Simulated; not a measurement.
**InSe: single-point calculation**

System: InSe (P-1, 4 atoms in the cell).
Method: DFT LDA, scalar-relativistic, plane waves, PAW, PAW set soft_1, no spin polarisation.

The structure derives from an entry of the Crystallography Open Database. Figures and captions count atoms from 1; the log counts them from 0 in places.

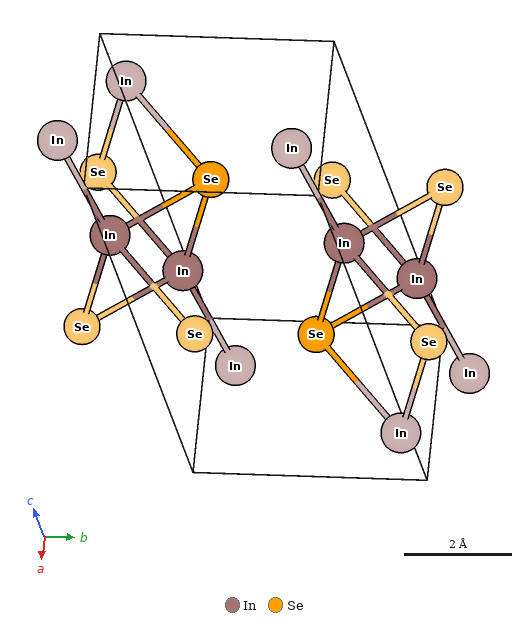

**Figure 1.** The input geometry (ball-and-stick view of the cell of the calculation, set on other vectors, seen at an oblique angle; neighbours outside the cell are drawn fainter). An atom can appear more than once, as a periodic image.

### Key numbers

- outcome: converged
- space group (tolerance 0.01 Å): P-1 (2)
- electrons treated: 58
- free energy: −21682.7033 eV
- Fermi energy: 9.105 eV
- gap on the k-point mesh: 0.27 eV
- pressure: 0.66 GPa
- largest force (length of the vector): 0.913 eV/Å
- hardware: 2 threads of Arm Neoverse N1, 98 GiB of memory available, shared host
- wall time: 1.8 min (CPU time 3.5 min)
- peak memory: 1 GiB

The program warns: the PAW datasets were made with another functional.

### The input
```yaml
crystal:
  lattice:
    - [5.8416070398, -2.0414726787, 0.021037214]
    - [5.8416070398, 2.0414726787, 0.021037214]
    - [-1.5768844412, 0.0, 4.1316098951]
  atoms:
    - { symbol: In, position: [0.892903372, 0.8693824729, -0.0076171464] }
    - { symbol: In, position: [0.107096628, 0.1306175271, 1.0076171464] }
    - { symbol: Se, position: [0.6780947568, 0.6168644493, 0.6373214648] }
    - { symbol: Se, position: [0.3219052432, 0.3831355507, 0.3626785352] }
basis:
  ecutwfc: 420
kpoints:
  mp_grid: { grid: [10, 10, 8] }
hamiltonian:
  xc: lda
  pseudopotentials: { kind: paw, paw: { folder: soft_1 } }
scf:
  occupations: { method: gaussian, width: 0.05 }
output:
  forces: true
  stress: true
  eigenvalues: true
  write_density: true
  write_potential: true
  elf: true
  volumetric_format: npy
```

Launched with:
```bash
dft run input.yaml --threads 2 --pin off --max-ram 4096MiB --backend cpu --events-out ev --progress --plain --runs-dir out
```

### Output
```
Warning: [file] the record states the generating functional pbe (its physics header spells it `PBE`), which answers neither for hamiltonian.xc's functional nor for the lda family's — results may be inconsistent (PPs are generated against a specific XC)
Warning: [file] the record states the generating functional pbe (its physics header spells it `PBE`), which answers neither for hamiltonian.xc's functional nor for the lda family's — results may be inconsistent (PPs are generated against a specific XC)
Engine: dft, aarch64-unknown-linux-gnu
Pseudopotentials: kind: paw
Pseudopotential: In, paw, valence charge 13, recommended cutoff 420 eV (normal), [file]
Pseudopotential: Se, paw, valence charge 16, recommended cutoff 420 eV (normal), [file]
Functional definition: SPW92
  exchange = slater_x
  correlation = pw_c
Crystal: 4 atoms, lattice volume = 98.678 Å³
Basis set: ecut = 420 eV, 1931 PW (Γ)
Bands: 35, of which v1, the nominal top of the filled ones, is band 29 counted from 1 (28 counted from 0)
Symmetry: 2 space group operations
Space group: P-1 (ITA 2), of the structure as read, at distance tolerance 4.6e-5 Å
k-points: 404 of 800
Non-local potential: In, projectors of the file, l = 0: 2, l = 1: 2, l = 2: 2, l = 3: 1
Non-local potential: Se, projectors of the file, l = 0: 2, l = 1: 2, l = 2: 3, l = 3: 1
PAW form: soft (Blöchl's): semilocal exchange-correlation on the pseudo side does not see the compensation charge
PAW frozen core: In, regenerated for the run's functional, and the local potential with it (the file was generated under x = pbe(κ = 0.804, μ = 0.2195149727645171), c = pbe(β = 0.06672455060314922))
PAW frozen core: Se, regenerated for the run's functional, and the local potential with it (the file was generated under x = pbe(κ = 0.804, μ = 0.2195149727645171), c = pbe(β = 0.06672455060314922))
PAW one-centre angular grid: In, 590 points (default); XC on 64 Gauss nodes
PAW one-centre angular grid: Se, 590 points (default); XC on 64 Gauss nodes
Initial density: superposition of atomic densities (chi_scale 0.1, normalization cell, long waves kept (reshape's long-wave potential 0.02 eV rms))
Initial wavefunctions: pseudopotential atomic-orbital guess
Functional: x = slater, c = lda
SCF iter   1: F=—  HF=-21683.542887 eV  |F-HF|=—  |Δ(HF+E_count)|=         —  Δρ=3.87e-2  dr2=2.36e0  ethr=3.10e-3  ⟨swp⟩=6.7  Hψ=58681  notcnv=0
preconditioner: auto → Resta (q_TF=auto, 2.497 Å⁻¹)  ε∞=3.5  [insulator: Δε(μ)=0.228 eV  Ē_g=14.529 eV  σ=0.050 eV  W_gap=1.00  n_scr=32 (ndim 8)  ℏωp=23.0 eV  f_vac=0.000  D(μ)=0.00/eV (n_scr^D=0)  ε∞_Penn≈3.5]
SCF iter   2: F=—  HF=-21682.856881 eV  |F-HF|=—  |Δ(HF+E_count)|=   6.86e-1  Δρ=1.72e-2  dr2=3.27e-1  ethr=3.10e-3  ⟨swp⟩=3.7  Hψ=27081  notcnv=0  defer=655
SCF iter   3: F=—  HF=-21682.713910 eV  |F-HF|=—  |Δ(HF+E_count)|=   1.43e-1  Δρ=5.34e-3  dr2=2.62e-2  ethr=5.63e-4  ⟨swp⟩=2.5  Hψ=27178  notcnv=0  defer=655
SCF iter   4: F=—  HF=-21682.703586 eV  |F-HF|=—  |Δ(HF+E_count)|=   1.03e-2  Δρ=1.27e-3  dr2=2.21e-3  ethr=4.52e-5  ⟨swp⟩=2.0  Hψ=26970  notcnv=0  defer=655
SCF iter   5: F=—  HF=-21682.703280 eV  |F-HF|=—  |Δ(HF+E_count)|=   3.06e-4  Δρ=4.06e-4  dr2=1.57e-4  ethr=3.80e-6  ⟨swp⟩=3.0  Hψ=25014  notcnv=0  defer=655
SCF iter   6: F=—  HF=-21682.703292 eV  |F-HF|=—  |Δ(HF+E_count)|=   1.22e-5  Δρ=1.01e-4  dr2=1.19e-5  ethr=2.70e-7  ⟨swp⟩=2.1  Hψ=25261  notcnv=0  defer=655
SCF iter   7: F=—  HF=-21682.703292 eV  |F-HF|=—  |Δ(HF+E_count)|=   4.26e-7  Δρ=1.91e-5  dr2=3.60e-7  ethr=2.05e-8  ⟨swp⟩=2.0  Hψ=21814  notcnv=0  defer=655
SCF iter   8: F=-21682.703292 eV  HF=-21682.703292 eV  |F-HF|=1.58e-8  |Δ(HF+E_count)|=   1.58e-7  Δρ=4.82e-6  dr2=2.93e-8  ethr=1.72e-10  ⟨swp⟩=14.8  Hψ=102111  notcnv=0
SCF 1 converged in 8 iterations: F = -21682.703292 eV  dr2 = 2.93e-8
  greatest PAW one-centre occupation: 1.000 electrons in one spin orbital (limit 2), on the Se atom at site 3 (counted from 0), in its partial waves of l = 2
SCF converged after 8 iterations
Free energy (F): -21682.703292 eV
Harris-Foulkes:  -21682.703292 eV  (|F-HF|=1.58e-8)
Internal energy: -21682.703292 eV  (E = F + TS)
E sigma→0 (E₀):  -21682.703292 eV
Entropy (-TS):   -0.000000 eV (-0.000 meV/atom)
Fermi energy:    9.105177 eV
--- Per-component energies (eV) ---
  E_band       = -818.388317
  E_kinetic    = 662.774310
  E_local      = -7425.658920  (includes V_loc(G=0)·N_el)
  E_nonlocal   = -39.854961
  E_hartree    = 3646.445580
  E_xc         = -454.869028
  E_vxc        = -363.847219  (∫ρ·V_xc dr)
  E_paw        = -12229.509825  (= ΣΔE_a)
  E_vpaw       = -944.687494  (= ΣTr[D̂ρ^β])
  E_aug_tail   = -0.000577  (compensation charges beyond the density's cutoff)
  E_ewald      = -5847.033661
  E_core_change = 5.003789  (= ΣΔE_core)
  E_smearing   = -0.000000  (= −TS)
  E_closure    = 0.000000  (closes the sum)
  Σ components = -21682.703292   (vs F -21682.703292, Δ=0.00e0)
--- Forces (eV/Å), atoms counted from 1 ---
  atom   1  In     0.15555284     0.45968778    -0.07338375
  atom   2  In    -0.15555284    -0.45968778     0.07338375
  atom   3  Se     0.11870387     0.88563100    -0.18974920
  atom   4  Se    -0.11870387    -0.88563100     0.18974920
  max |Σ_I F_I| component: 0.00e0 eV/Å
--- Stress (GPa, compression-positive) ---
        0.944490       1.136099      -0.319562
        1.136098       0.613194      -3.416120
       -0.319561      -3.416120       0.420214
  P = ⅓ Tr σ = 0.6593 GPa (6.593 kbar)
--- Band table (eV; the first three rows and the last of 404) ---
  k-point 0: bands = ["-38.6639", "-38.6625", "-38.6567", "-38.6562", "-38.6473", "-38.6473", "-38.6229", "-38.6224", "-38.6198", "-38.6197", "-5.8978", "-5.7997", "-5.5318", "-5.5056", "-5.4829", "-5.4512", "-5.4318", "-5.3410", "-5.3043", "-5.2187", "-4.9765", "-2.7993", "3.9477", "4.4473", "4.9415", "6.0218", "6.4487", "6.7568", "7.2226", "11.2673", "12.1846", "12.9750", "13.9658", "14.0578", "14.6540"]
  k-point 1: bands = ["-38.6639", "-38.6625", "-38.6567", "-38.6562", "-38.6473", "-38.6473", "-38.6229", "-38.6224", "-38.6198", "-38.6197", "-5.8997", "-5.8005", "-5.5322", "-5.5057", "-5.4784", "-5.4503", "-5.4343", "-5.3358", "-5.3016", "-5.2188", "-4.8950", "-2.8762", "3.8211", "4.0478", "4.7537", "6.3692", "6.5594", "7.2712", "7.3865", "11.0408", "11.7563", "13.0161", "13.6207", "13.9973", "15.2680"]
  k-point 2: bands = ["-38.6639", "-38.6625", "-38.6567", "-38.6563", "-38.6474", "-38.6472", "-38.6228", "-38.6224", "-38.6198", "-38.6197", "-5.9003", "-5.8039", "-5.5327", "-5.5090", "-5.4699", "-5.4481", "-5.4380", "-5.3290", "-5.2956", "-5.2181", "-4.6554", "-3.0970", "3.0157", "3.7494", "4.9894", "6.5936", "7.0654", "7.6760", "8.1561", "10.4899", "10.9360", "12.6861", "13.4428", "14.5922", "15.3173"]
  k-point 403: bands = ["-38.6640", "-38.6624", "-38.6565", "-38.6565", "-38.6475", "-38.6471", "-38.6227", "-38.6226", "-38.6197", "-38.6196", "-5.9639", "-5.6391", "-5.5744", "-5.5717", "-5.4819", "-5.4508", "-5.4201", "-5.3986", "-5.2258", "-5.1877", "-4.3260", "-3.2731", "2.0002", "2.9718", "6.2096", "7.1580", "7.2608", "7.5830", "8.6616", "10.5670", "11.8418", "11.8911", "12.6199", "13.5364", "14.4036"]
```

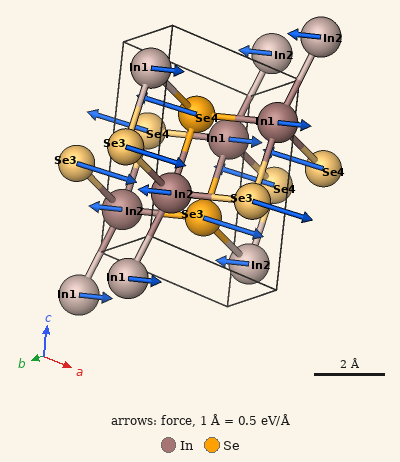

**Figure 2.** Forces on the atoms as blue arrows (ball-and-stick view of the cell of the calculation, set on other vectors, seen at an oblique angle; neighbours outside the cell are drawn fainter; atoms are numbered from 1 in the order of the input). The largest act on Se3, Se4 (0.91 eV/Å); In1, In2 (0.49 eV/Å). The geometry is not a stationary point of this energy.

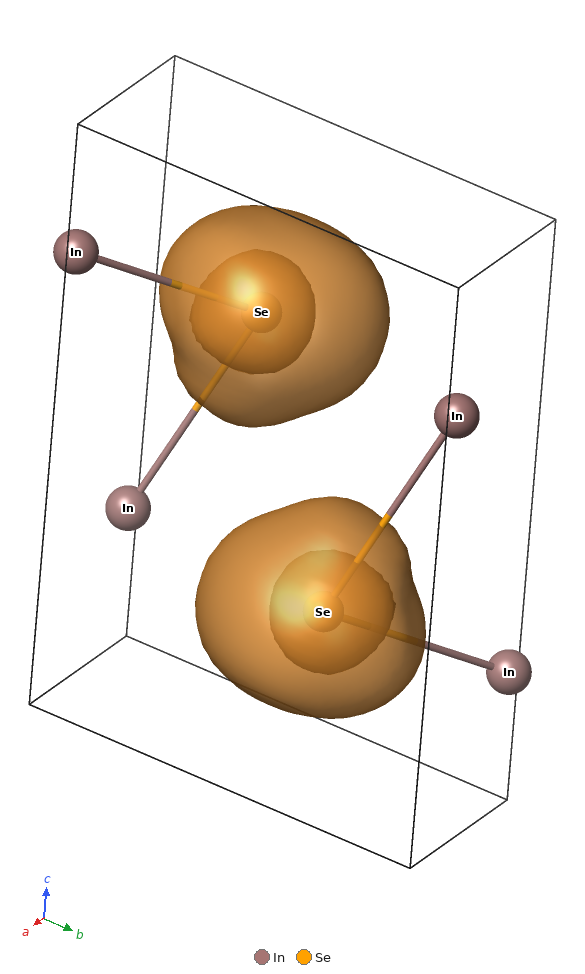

**Figure 3.** Isosurface of the ELF at 0.7 (orange), seen slightly off an axis. Core shells and regions of very low density are left out. Sticks mark near contacts. The outline is the cell set on symmetry axes. Along the contacts the grid gives the following. In–Se (2.58 Å): the ELF is about 0.50 at the midpoint. In–In (2.76 Å): the ELF is about 0.55 at the midpoint. Core electrons are frozen (PAW), so the fields are smoothed inside the atomic spheres.

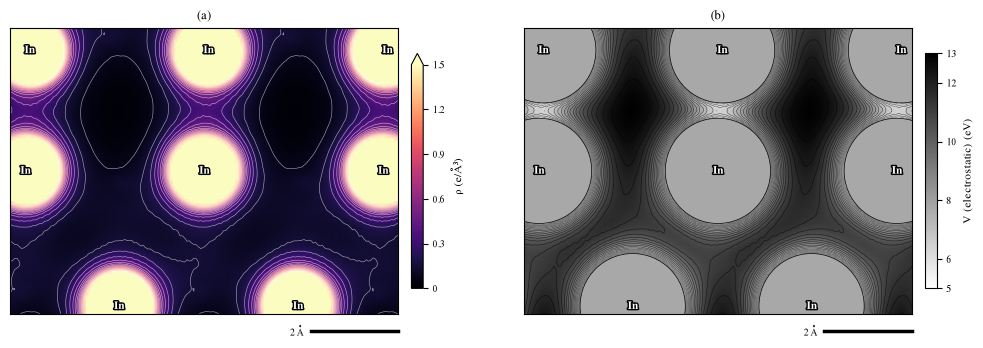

**Figure 4.** (a) valence charge density (pseudo); (b) electrostatic potential energy of an electron on the (010) plane of the conventional cell. Grey discs, where drawn, cover atomic cores. In–In (2.76 Å): ρ is about 0.34 e/Å³ halfway. Away from the nuclei the density in this plane falls to 0.02 e/Å³ at its lowest. Outside the cores the potential energy rises away from the atoms and is highest about 2.4 Å from the nearest atoms; outside the discs it spans about 8 eV, and its zero is arbitrary.
